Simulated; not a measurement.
# Which transitions make the dielectric constant of AlAs?

AlAs in the cubic space group F4̄3m, a = 5.661 Å. The run used PBEsol, from independent transitions between the bands, on a mesh of 10 × 10 × 10 k-points with the bands interpolated in between, with Gaussian lines of 0.17 eV full width.

By the Kramers–Kronig relation, ε₂ at all energies fixes ε₁ at zero, which with the ions held still is ε∞.

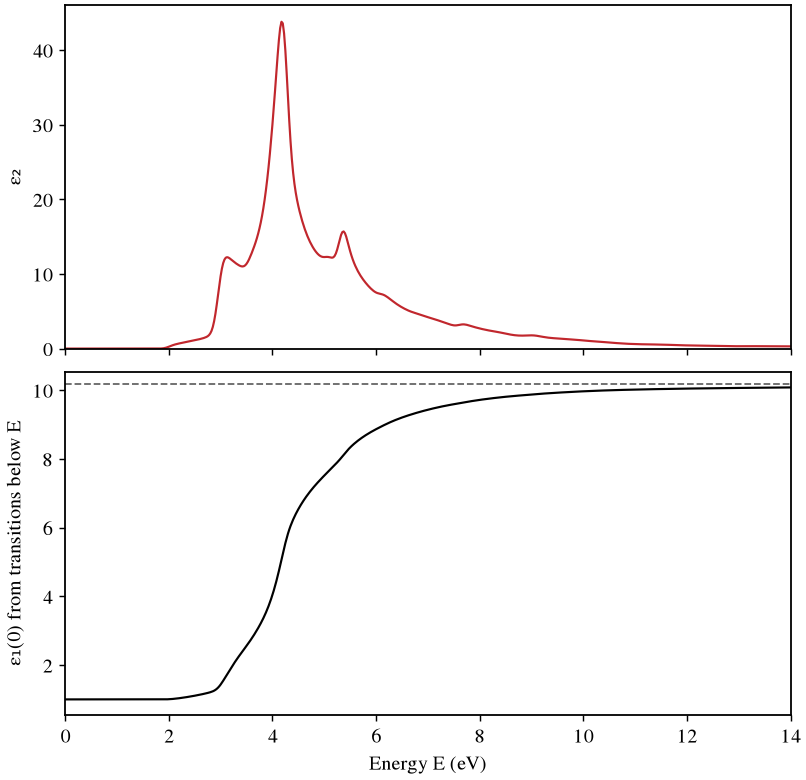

The lower curve adds up the transitions by ε₁(0) = 1 + (2/π) ∫ ε₂(E)/E dE, from zero to the energy on the axis. The dashed line marks where the run's own curve of ε₁ starts, 10.17. Half of what exceeds 1 is reached at 4.3 eV; transitions above 8 eV add 0.46. The integral ends at 10.08, within one per cent of that line. Weighted with E instead of 1/E, the same integral counts electrons: up to 14 eV it comes to 7.1 electrons for each AlAs.

Without local fields ε∞ as a rule comes out larger than with them. The attraction between electron and hole is left out; it would move strength to lower energies. Since PBEsol tends to underestimate gaps, a measured ε∞ is probably lower.

Values given without a source come from calculations.

The run (SCF, optical response and bands, PBEsol, AlAs, 2 atoms, k-mesh 7×7×7, cutoff 420 eV, dense mesh 10×10×10) took 14 s on 4 threads of Intel Xeon at 2.50GHz (Skylake/Cascade Lake), shared host.
